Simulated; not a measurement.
# TiAu: trial inputs

The task: vary one input for TiAu at random, run each variation, and where one fails, undo its changes one group at a time.

Program: an electronic-structure code. Level of theory: DFT PBE, scalar-relativistic, plane waves, PAW for the reference; the trials change it, as their inputs show. These are calculated values, not measurements.

2 further runs of the same task are left out: 1 that didn't finish, 1 set aside as unsound or not needed.

## (1) Starting point

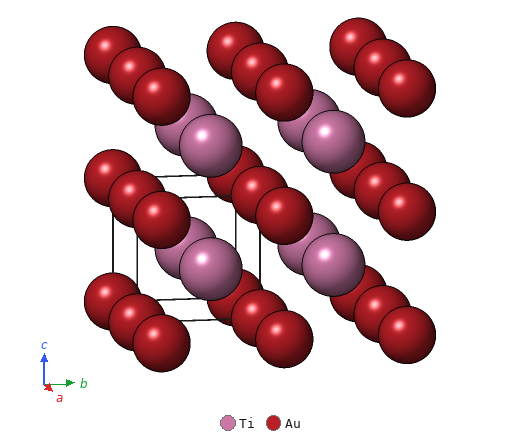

Start, viewed slightly off an axis; titanium pink, gold red. 2×2×2 cells are drawn. Atoms on the faces are drawn again on the opposite ones.

As a file:

```cif
data_structure
_symmetry_space_group_name_H-M 'P 1'
_symmetry_Int_Tables_number 1
_cell_length_a 3.2540
_cell_length_b 3.2540
_cell_length_c 3.2540
_cell_angle_alpha 90.000
_cell_angle_beta 90.000
_cell_angle_gamma 90.000
_cell_volume 34.46
loop_
_atom_site_label
_atom_site_type_symbol
_atom_site_fract_x
_atom_site_fract_y
_atom_site_fract_z
_atom_site_occupancy
Ti1 Ti 0.50000 0.50000 0.50000 1
Au1 Au 0.00000 0.00000 0.00000 1
```

The structure comes from the Crystallography Open Database; it is used as listed.

## (2) The reference run

Contents of input.yaml:

```yaml
crystal:
  lattice:
    - [3.254, 0.0, 0.0]
    - [0.0, 3.254, 0.0]
    - [0.0, 0.0, 3.254]
  atoms:
    - { symbol: Ti, position: [0.5, 0.5, 0.5] }
    - { symbol: Au, position: [0.0, 0.0, 0.0] }
basis:
  ecutwfc: 420
kpoints:
  mp_grid: { grid: [4, 4, 4] }
hamiltonian:
  xc: pbe
scf:
  occupations: { method: gaussian, width: 0.1 }
output:
  forces: true
  stress: true
  eigenvalues: true
```

Launch:

```console
> dft run input.yaml --threads 1 --pin off --max-ram 1331MiB --backend cpu --events-out ev --progress --plain --runs-dir out
```

The log of the run, cut to the lines that bear on the results:

```text
Warning: RAYON_NUM_THREADS=1 ignored (pool sized by the plan → 1); use --threads N
[...]
Pseudopotentials: kind: paw
Pseudopotential: Ti, paw, valence charge 12, recommended cutoff 420 eV (normal), Ti.paw
Pseudopotential: Au, paw, valence charge 19, recommended cutoff 420 eV (normal), Au.paw
Functional definition: PBE
[...]
Crystal: 2 atoms, lattice volume = 34.455 Å³
Basis set: ecut = 420 eV, 691 PW (Γ), exchange–correlation on 48×48×48 points (8 copies of the dense FFT grid, shifted against one another)
Bands: 20, of which v1, the nominal top of the filled ones, is band 16 counted from 1 (15 counted from 0)
Symmetry: 48 space group operations
Space group: Pm-3m (ITA 221), of the structure as read, at distance tolerance 3.3e-5 Å
k-points: 10 of 64
[...]
SCF iter   1: F=—  HF=-15649.630150 eV  |F-HF|=—  |Δ(HF+E_count)|=         —  Δρ=6.13e-3  dr2=1.02e-2  ethr=1.77e-3  ⟨swp⟩=4.1  Hψ=744  notcnv=0
[...]
SCF iter   6: F=-15649.630067 eV  HF=-15649.630067 eV  |F-HF|=3.02e-8  |Δ(HF+E_count)|=   1.91e-8  Δρ=9.05e-6  dr2=3.32e-8  ethr=1.60e-10  ⟨swp⟩=2.2  Hψ=712  notcnv=0
[...]
SCF converged after 6 iterations
Free energy (F): -15649.630067 eV
[...]
E sigma→0 (E₀):  -15649.615266 eV
Entropy (-TS):   -0.029602 eV (-14.801 meV/atom)
Fermi energy:    17.467929 eV
[...]
--- Forces (eV/Å), atoms counted from 1 ---
  atom   1  Ti     0.00000000    -0.00000000    -0.00000000
  atom   2  Au    -0.00000000    -0.00000000    -0.00000000
[...]
--- Stress (GPa, compression-positive) ---
        0.863753       0.000000       0.000000
        0.000000       0.863753       0.000000
        0.000000       0.000000       0.863753
  P = ⅓ Tr σ = 0.8638 GPa (8.638 kbar)
--- Band table (eV; the first three rows and the last of 10) ---
  k-point 0: bands = ["-88.9087", "-40.3008", "-40.3008", "-40.3008", "-40.0319", "-16.2197", "-16.2197", "-16.2197", "8.6976", "11.1183", "11.1183", "12.9845", "12.9845", "12.9845", "17.6660", "17.6660", "19.3505", "19.3505", "19.3505", "24.0843"]
[...]
```

Wall time 1.3 s (1 thread of Arm Neoverse N1, shared host); peak memory 0.27 GiB.

This run gives -7824.8076 eV/atom at zero smearing, pressure 0.86 GPa and no gap on the mesh.

## (3) Reference input and run again, on other settings

Edit input.yaml of step 2 so:

```diff
@@ -11,3 +11,3 @@
 kpoints:
-  mp_grid: { grid: [4, 4, 4] }
+  mp_grid: { grid: [8, 8, 8] }
 hamiltonian:
```

Launch:

```console
> dft run input.yaml --threads 1 --pin off --max-ram 1331MiB --backend cpu --events-out ev --progress --plain --runs-dir out
```

The log of the run, cut to the lines that bear on the results:

```text
Warning: RAYON_NUM_THREADS=1 ignored (pool sized by the plan → 1); use --threads N
[...]
Pseudopotentials: kind: paw
Pseudopotential: Ti, paw, valence charge 12, recommended cutoff 420 eV (normal), Ti.paw
Pseudopotential: Au, paw, valence charge 19, recommended cutoff 420 eV (normal), Au.paw
Functional definition: PBE
[...]
Crystal: 2 atoms, lattice volume = 34.455 Å³
Basis set: ecut = 420 eV, 691 PW (Γ), exchange–correlation on 48×48×48 points (8 copies of the dense FFT grid, shifted against one another)
Bands: 20, of which v1, the nominal top of the filled ones, is band 16 counted from 1 (15 counted from 0)
Symmetry: 48 space group operations
Space group: Pm-3m (ITA 221), of the structure as read, at distance tolerance 3.3e-5 Å
k-points: 35 of 512
[...]
SCF iter   1: F=—  HF=-15649.631306 eV  |F-HF|=—  |Δ(HF+E_count)|=         —  Δρ=4.77e-3  dr2=2.38e-3  ethr=1.77e-3  ⟨swp⟩=4.3  Hψ=2612  notcnv=0
[...]
SCF iter   6: F=-15649.632629 eV  HF=-15649.632629 eV  |F-HF|=3.19e-9  |Δ(HF+E_count)|=   1.97e-8  Δρ=3.55e-6  dr2=4.07e-9  ethr=2.89e-10  ⟨swp⟩=2.7  Hψ=2256  notcnv=0
[...]
SCF converged after 6 iterations
Free energy (F): -15649.632629 eV
[...]
E sigma→0 (E₀):  -15649.621707 eV
Entropy (-TS):   -0.021845 eV (-10.923 meV/atom)
Fermi energy:    17.396109 eV
[...]
--- Forces (eV/Å), atoms counted from 1 ---
  atom   1  Ti     0.00000000     0.00000000    -0.00000000
  atom   2  Au    -0.00000000    -0.00000000     0.00000000
[...]
--- Stress (GPa, compression-positive) ---
        1.194441      -0.000000       0.000000
       -0.000000       1.194441       0.000000
        0.000000       0.000000       1.194441
  P = ⅓ Tr σ = 1.1944 GPa (11.944 kbar)
--- Band table (eV; the first three rows and the last of 35) ---
  k-point 0: bands = ["-88.8721", "-40.2666", "-40.2666", "-40.2666", "-40.0953", "-16.2794", "-16.2794", "-16.2794", "8.7000", "11.1367", "11.1367", "13.0059", "13.0059", "13.0059", "17.6343", "17.6343", "19.3052", "19.3052", "19.3052", "24.0831"]
[...]
```

Wall time 2.4 s (1 thread of Arm Neoverse N1, shared host); peak memory 0.29 GiB.

This run gives -7824.8109 eV/atom at zero smearing, pressure 1.19 GPa and no gap on the mesh.

The inputs are trials, many of them unsound on purpose. Their numbers show the effect of the settings and aren't properties of the material. Energies are extrapolated to zero smearing. Many trials also carry a cap on SCF cycles, which stays when other changes are undone.

## (4) Trial 1

Edit input.yaml of step 3 so:

```diff
@@ -11,3 +11,3 @@
 kpoints:
-  mp_grid: { grid: [8, 8, 8] }
+  mp_grid: { grid: [5, 6, 7] }
 hamiltonian:
```

Launch:

```console
> dft run input.yaml --threads 1 --pin off --max-ram 1331MiB --backend cpu --events-out ev --progress --plain --runs-dir out
```

The log of the run, cut to the lines that bear on the results:

```text
Warning: crystal.symmetry: narrowed to the stabiliser of the k-point mesh — unitary ops 48 → 8; excluded 40 operations that carry a point of the 5×6×7 mesh (shift [0, 0, 0]) off the mesh (the run samples exactly the mesh kpoints.mp_grid names, as under crystal.symmetry.detect: false, and [...]
Warning: RAYON_NUM_THREADS=1 ignored (pool sized by the plan → 1); use --threads N
[...]
Pseudopotentials: kind: paw
Pseudopotential: Ti, paw, valence charge 12, recommended cutoff 420 eV (normal), Ti.paw
Pseudopotential: Au, paw, valence charge 19, recommended cutoff 420 eV (normal), Au.paw
Functional definition: PBE
[...]
Crystal: 2 atoms, lattice volume = 34.455 Å³
Basis set: ecut = 420 eV, 691 PW (Γ), exchange–correlation on 48×48×48 points (8 copies of the dense FFT grid, shifted against one another)
Bands: 20, of which v1, the nominal top of the filled ones, is band 16 counted from 1 (15 counted from 0)
Symmetry: 8 space group operations
k-points: 48 of 210
[...]
SCF iter   1: F=—  HF=-15649.634077 eV  |F-HF|=—  |Δ(HF+E_count)|=         —  Δρ=4.51e-3  dr2=2.34e-3  ethr=1.77e-3  ⟨swp⟩=4.3  Hψ=3590  notcnv=0
[...]
SCF iter   6: F=-15649.634910 eV  HF=-15649.634910 eV  |F-HF|=4.73e-9  |Δ(HF+E_count)|=   2.21e-8  Δρ=5.15e-6  dr2=7.57e-9  ethr=1.86e-10  ⟨swp⟩=2.1  Hψ=3273  notcnv=0
[...]
SCF converged after 6 iterations
Free energy (F): -15649.634910 eV
[...]
E sigma→0 (E₀):  -15649.623990 eV
Entropy (-TS):   -0.021840 eV (-10.920 meV/atom)
Fermi energy:    17.354773 eV
[...]
--- Forces (eV/Å), atoms counted from 1 ---
  atom   1  Ti     0.00000000     0.00000000     0.00000000
  atom   2  Au     0.00000000     0.00000000     0.00000000
[...]
--- Stress (GPa, compression-positive) ---
        1.244242       0.000000       0.000000
        0.000000       1.544748       0.000000
        0.000000       0.000000       1.230864
  P = ⅓ Tr σ = 1.3400 GPa (13.400 kbar)
--- Band table (eV; the first three rows and the last of 48) ---
  k-point 0: bands = ["-88.8614", "-40.2620", "-40.2548", "-40.2513", "-40.1215", "-16.3235", "-16.2958", "-16.2930", "8.7016", "11.1388", "11.1484", "13.0114", "13.0130", "13.0169", "17.6123", "17.6312", "19.2785", "19.2794", "19.2982", "24.0817"]
[...]
```

Run time: 3.1 s. Hardware: 1 thread of Arm Neoverse N1, shared host; peak memory 0.31 GiB.

The run converges in 6 SCF iterations on 48 irreducible k-points: energy 1.14 meV per atom below the reference, pressure 1.34 GPa, no gap on the mesh. It warns that the mesh lowers the symmetry.

## (5) Trial 2

Edit input.yaml of step 3 so:

```diff
@@ -8,4 +8,5 @@
     - { symbol: Au, position: [0.0, 0.0, 0.0] }
+total_charge: 0.1
 basis:
-  ecutwfc: 420
+  ecutwfc: "34 Ry"
 kpoints:
```

Launch:

```console
> dft run input.yaml --threads 1 --pin off --max-ram 1331MiB --backend cpu --events-out ev --progress --plain --runs-dir out
```

The log of the run, cut to the lines that bear on the results:

```text
[...]
SCF converged after 6 iterations
Free energy (F): -15651.371193 eV
[...]
E sigma→0 (E₀):  -15651.361712 eV
Entropy (-TS):   -0.018962 eV (-9.481 meV/atom)
Fermi energy:    17.346281 eV
[...]
--- Forces (eV/Å), atoms counted from 1 ---
  atom   1  Ti     0.00000000    -0.00000000    -0.00000000
  atom   2  Au    -0.00000000    -0.00000000    -0.00000000
[...]
--- Stress (GPa, compression-positive) ---
        2.164483       0.000000       0.000000
        0.000000       2.164483       0.000000
        0.000000       0.000000       2.164483
  P = ⅓ Tr σ = 2.1645 GPa (21.645 kbar)
--- Band table (eV; the first three rows and the last of 35) ---
  k-point 0: bands = ["-88.8722", "-40.2659", "-40.2659", "-40.2659", "-40.1899", "-16.3676", "-16.3676", "-16.3676", "8.7407", "11.1604", "11.1604", "13.0222", "13.0222", "13.0222", "17.5986", "17.5986", "19.2427", "19.2427", "19.2427", "24.1171"]
[...]
```

It took 3 s on 1 thread of Arm Neoverse N1, shared host; peak memory 0.31 GiB.

The run converges in 6 SCF iterations on 35 irreducible k-points: pressure 2.16 GPa (with the neutralising background of the charged cell), no gap on the mesh.

## (6) Trial 3

Contents of input.yaml:

```yaml
crystal:
  lattice:
    - [3.2343823267, -0.1685070335, 0.009324528]
    - [-0.1685070335, 3.2253235183, -0.0559349943]
    - [0.009324528, -0.0559349943, 3.1731403342]
  atoms:
    - { symbol: Ti, position: [0.5, 0.5, 0.5], spin: 0.1 }
    - { symbol: Au, position: [0.0, 0.0, 0.0] }
basis:
  ecutwfc: 420
kpoints:
  mp_grid: { grid: [8, 1, 7] }
hamiltonian:
  xc: pbe
scf:
  occupations: { method: fermi_dirac, width: 0.013 }
  lower_state_search: "off"
output:
  forces: true
  stress: true
  eigenvalues: true
  populations: true
magnetization:
  spin_polarized: true
```

Launch:

```console
> dft run input.yaml --threads 1 --pin off --max-ram 1331MiB --backend cpu --events-out ev --progress --plain --runs-dir out
```

The log of the run, cut to the lines that bear on the results:

```text
Warning: RAYON_NUM_THREADS=1 ignored (pool sized by the plan → 1); use --threads N
[...]
Pseudopotentials: kind: paw
Pseudopotential: Ti, paw, valence charge 12, recommended cutoff 420 eV (normal), Ti.paw
Pseudopotential: Au, paw, valence charge 19, recommended cutoff 420 eV (normal), Au.paw
Functional definition: PBE
[...]
Crystal: 2 atoms, lattice volume = 33.002 Å³
Basis set: ecut = 420 eV, 659 PW (Γ), exchange–correlation on 48×48×48 points (8 copies of the dense FFT grid, shifted against one another)
Bands: 20, of which v1, the nominal top of the filled ones, is band 16 counted from 1 (15 counted from 0)
Symmetry: 2 space group operations
Space group: P-1 (ITA 2), of the structure as read, at distance tolerance 3.2e-5 Å
Magnetic group: BNS 2.4 (UNI 4), of the structure as read, at distance tolerance 3.2e-5 Å
k-points: 29 of 56
[...]
Starting moments: Σ|m| = 0.1 μB on 1 of 2 sites
[...]
Absolute magnetization: 1.8934 μB (∫|ρ↑−ρ↓|, with the PAW one-centre terms)
Spin contamination: 0.0076 ħ² per cell (⟨S²⟩ above its minimum at these occupations)
Per-site moments (μB) at R_I (Å): [(1.2919916611792925, 1.0959879832844106), (0.1647340748497897, 1.0959879832844106)]
Free energy (F): -15650.980179 eV
[...]
E sigma→0 (E₀):  -15650.979310 eV
Entropy (-TS):   -0.001737 eV (-0.868 meV/atom)
Fermi energy:    18.434967 eV
[...]
--- Forces (eV/Å), atoms counted from 1 ---
  atom   1  Ti     0.00000000     0.00000000     0.00000000
  atom   2  Au     0.00000000     0.00000000     0.00000000
[...]
--- Stress (GPa, compression-positive) ---
       33.323364      11.031575       0.578378
       11.031588     -27.057214       3.318006
        0.578405       3.318016      32.988662
  P = ⅓ Tr σ = 13.0849 GPa (130.849 kbar)
--- Band table (eV; the first three rows and the last of 58) ---
[... band rows left out ...]
[...]
--- Löwdin populations: 2 sites ---
  site symbol       q [e]    m [muB]
     0     Ti     11.8025     1.6850
     1     Au     18.8814     0.1063
  spilling = 0.010198 (of n_electrons = 31.000000)
```

Run time: 12 s. Hardware: 1 thread of Arm Neoverse N1, shared host; peak memory 0.3 GiB.

The run converges in 25 SCF iterations on 29 irreducible k-points: energy 679 meV per atom below the reference, pressure 13.08 GPa, no gap on the mesh, cell moment 1.89 μB.

## (7) Trial 4

Edit input.yaml of step 3 so:

```diff
@@ -13,5 +13,7 @@
 hamiltonian:
-  xc: pbe
+  xc: PBE96
 scf:
   occupations: { method: gaussian, width: 0.1 }
+  max_iter: 8
+  convergence: { dr2_threshold: "1e-21 eV" }
 output:
```

Launch:

```console
> dft run input.yaml --threads 1 --pin off --max-ram 1331MiB --backend cpu --events-out ev --progress --plain --runs-dir out
```

The log of the run:

```text
Error: YAML parse error: error: line 14 column 7: hamiltonian.xc: unknown variant `PBE96`, expected one of `lda`, `lda-pw`, `pw92`, `pbe`, `pbesol`, `rpbe`, `revpbe`, `blyp`, `pbe0`, `revpbe0`, `b3lyp`, `b3lyp5`, `hse06`, `wpbeh`, `hiss`, `lc_wpbe`, `cam_b3lyp`, `hf`, `r2scan`, `r2scanh`, `r2scan0`, `r2scan50`
  --> <input>:14:7
   |
12 |   mp_grid: { grid: [8, 8, 8] }
13 | hamiltonian:
14 |   xc: PBE96
   |       ^ hamiltonian.xc: unknown variant `PBE96`, expected one of `lda`, `lda-pw`, `pw92`, `pbe`, `pbesol`, `rpbe`, `revpbe`, `blyp`, `pbe0`, `revpbe0`, `b3lyp`, `b3lyp5`, `hse06`, `wpbeh`, `hiss`, `lc_wpbe`, `cam_b3lyp`, `hf`, `r2scan`, `r2scanh`, `r2scan0`, `r2scan50`
15 | scf:
16 |   occupations: { method: gaussian, width: 0.1 }
   |
```

Run time: 0.02 s. Hardware: 1 thread of Arm Neoverse N1, shared host; peak memory 0.05 GiB.

The program refuses the input.

## (8) Trial 4, with the functional set back

Edit input.yaml of step 7 so:

```diff
@@ -13,3 +13,3 @@
 hamiltonian:
-  xc: PBE96
+  xc: pbe
 scf:
```

Launch:

```console
> dft run input.yaml --threads 1 --pin off --max-ram 1331MiB --backend cpu --events-out ev --progress --plain --runs-dir out
```

The log of the run:

```text
Warning: RAYON_NUM_THREADS=1 ignored (pool sized by the plan → 1); use --threads N
Engine: dft, aarch64-unknown-linux-gnu
Pseudopotentials: kind: paw
Pseudopotential: Ti, paw, valence charge 12, recommended cutoff 420 eV (normal), Ti.paw
Pseudopotential: Au, paw, valence charge 19, recommended cutoff 420 eV (normal), Au.paw
Functional definition: PBE
  parameter kappa = 0.804
  parameter beta = 0.06672455060314922
  exchange = pbe_x(kappa = kappa, mu = beta*pi^2/3)
  correlation = pbe_c(beta = beta)
Crystal: 2 atoms, lattice volume = 34.455 Å³
Basis set: ecut = 420 eV, 691 PW (Γ), exchange–correlation on 48×48×48 points (8 copies of the dense FFT grid, shifted against one another)
Bands: 20, of which v1, the nominal top of the filled ones, is band 16 counted from 1 (15 counted from 0)
Symmetry: 48 space group operations
Space group: Pm-3m (ITA 221), of the structure as read, at distance tolerance 3.3e-5 Å
k-points: 35 of 512
Non-local potential: Ti, projectors of the file, l = 0: 3, l = 1: 2, l = 2: 3, l = 3: 1
Non-local potential: Au, projectors of the file, l = 0: 3, l = 1: 2, l = 2: 2, l = 3: 1
PAW form: soft (Blöchl's): semilocal exchange-correlation on the pseudo side does not see the compensation charge
PAW one-centre angular grid: Ti, 590 points (default); XC on 64 Gauss nodes
PAW one-centre angular grid: Au, 590 points (default); XC on 64 Gauss nodes
Initial density: superposition of atomic densities (neutral atoms: chi_scale 0, normalization atom), corrected by the library's trained network
Initial wavefunctions: pseudopotential atomic-orbital guess
Functional: x = pbe(κ = 0.804, μ = 0.2195149727645171), c = pbe(β = 0.06672455060314922)
SCF iter   1: F=—  HF=-15649.631306 eV  |F-HF|=—  |Δ(HF+E_count)|=         —  Δρ=4.77e-3  dr2=2.38e-3  ethr=1.77e-3  ⟨swp⟩=4.3  Hψ=2612  notcnv=0
preconditioner: auto → none  [metal: Δε(μ)=0.046 eV  Ē_g=5.914 eV  σ=0.100 eV  W_gap=0.25  n_scr=6 (ndim 8)  ℏωp=24.5 eV  f_vac=0.000  D(μ)=4.39/eV (n_scr^D=80)  sad-step TF]
SCF iter   2: F=—  HF=-15649.632313 eV  |F-HF|=—  |Δ(HF+E_count)|=   1.01e-3  Δρ=2.91e-3  dr2=1.02e-3  ethr=7.68e-6  ⟨swp⟩=2.0  Hψ=1082  notcnv=0
SCF iter   3: F=—  HF=-15649.632661 eV  |F-HF|=—  |Δ(HF+E_count)|=   3.48e-4  Δρ=1.77e-4  dr2=5.63e-6  ethr=3.29e-6  ⟨swp⟩=1.8  Hψ=729  notcnv=0
SCF iter   4: F=—  HF=-15649.632628 eV  |F-HF|=—  |Δ(HF+E_count)|=   3.27e-5  Δρ=3.95e-5  dr2=3.77e-7  ethr=1.82e-8  ⟨swp⟩=2.2  Hψ=1187  notcnv=0
SCF iter   5: F=—  HF=-15649.632629 eV  |F-HF|=—  |Δ(HF+E_count)|=   9.81e-7  Δρ=1.50e-5  dr2=8.93e-8  ethr=1.22e-9  ⟨swp⟩=2.0  Hψ=1237  notcnv=0
SCF iter   6: F=—  HF=-15649.632629 eV  |F-HF|=—  |Δ(HF+E_count)|=   1.96e-8  Δρ=3.58e-6  dr2=4.14e-9  ethr=2.88e-10  ⟨swp⟩=1.0  Hψ=1702  notcnv=0
SCF iter   7: F=—  HF=-15649.632629 eV  |F-HF|=—  |Δ(HF+E_count)|=  8.48e-10  Δρ=4.61e-7  dr2=6.42e-11  ethr=1.34e-11  ⟨swp⟩=1.0  Hψ=1781  notcnv=0
SCF iter   8: F=—  HF=-15649.632629 eV  |F-HF|=—  |Δ(HF+E_count)|=  3.64e-12  Δρ=4.02e-8  dr2=4.23e-13  ethr=1.00e-12  ⟨swp⟩=1.0  Hψ=2029  notcnv=0
Error: did not converge after 8 iterations: dr2 = 4.23e-13 (threshold 1.00e-21), under the density mixer `msr1`, which `scf.mixing.algorithm: auto` chose by the deck's other keys (type `scf.mixing.algorithm: msr1` to keep it); raise `scf.max_iter`, which need not help a stalled SCF, or adjust the mixing (`scf.mixing`) or, under a smearing, its width (`scf.occupations.width`, in either direction: another width is another result); this SCF holds its density and magnetisation to the symmetry operations that it keeps, and cannot end on a state that breaks one of them: if the state sought breaks one, re-run with `crystal.symmetry.detect: false`, without `crystal.symmetry.time_reversal: true`, on a non-collinear deck whose state breaks time reversal, with `crystal.symmetry.time_reversal: false` beside it (there exact exchange or a DFT+U term alone can polarise the run; a magnetic state wants starting moments), where the deck allows it (that run may end on another state, and need not converge either); this run sums exchange and correlation on more points than the dense box has (`basis.xc_grid`), where a deck that converges on the dense box may not converge: try another level (where the key is left out runs that use forces, runs that use the stress, dielectric runs by a finite field, finite-displacement phonons, runs of phonons.displacement_patterns under a GGA or a meta-GGA, phonons by method: dfpt, dielectric runs by the response, runs on support functions, runs on PAW files under a meta-GGA or a hybrid on one, runs at kind: all_electron or under a hybrid on a GGA, runs under a text's formulas of a gradient, and runs on PAW files that evaluate rPW86 or Becke's exchange or LYP's correlation can take a finer level, which can go by the root key accuracy; a number is taken as typed), or, where it is served, `1`, the dense box, on which forces and the stress change with where the atoms sit on the grid; a lower level also moves a field's Born charges, by the response (dielectric, § Limitations, in the input reference) or by a finite field; under a meta-GGA, try another mixer (`scf.mixing.algorithm: anderson` or `broyden`); mind that the stability of the state on which such a run converges can go unchecked at the default of `scf.lower_state_search`; see `basis.xc_grid`, Limitations — the other mixer that `auto` picks from is left to try (`scf.mixing.algorithm: broyden`); it can need more iterations, either can converge an SCF that the other leaves open, and the two can end on different states; the input reference at `scf.mixing.algorithm` says more, and from which start to try it
```

It took 2.5 s on 1 thread of Arm Neoverse N1, shared host; peak memory 0.27 GiB.

The run stops unconverged after 8 SCF iterations.

With the SCF limits set back no drawn change is left, and the reference run shows that this converges.

(Continued in part 2 of 2.)
